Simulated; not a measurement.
# Al on the Mg site in MgF₂: how the atoms around it move

Al on the Mg site in MgF₂, a crystal with space group P4₂/mnm: charge state +1, in a supercell of 72 atoms. The atoms were relaxed with PBEsol.

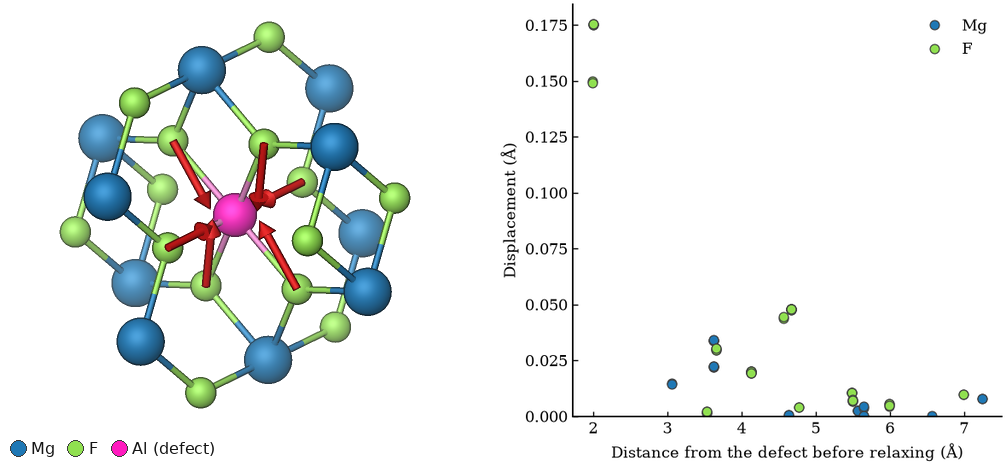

Left: the surroundings of the defect before relaxing, with arrows 9 times as long as the displacements. Right: how far each other atom moves.

The nearest neighbours of the Al atom are six F. Their distance from it shrinks from 2.00 to 1.84 Å on average. The largest displacement of another atom is 0.18 Å; beyond 4.6 Å, half the shortest distance between a defect and its periodic image, no atom moves by more than 0.05 Å.

Measured cost: 62 s on 4 threads of Arm Neoverse V2, shared host (relaxation of atoms, PBEsol, Mg23AlF48, 72 atoms, charge +1, k-mesh 1×1×1, cutoff 420 eV).
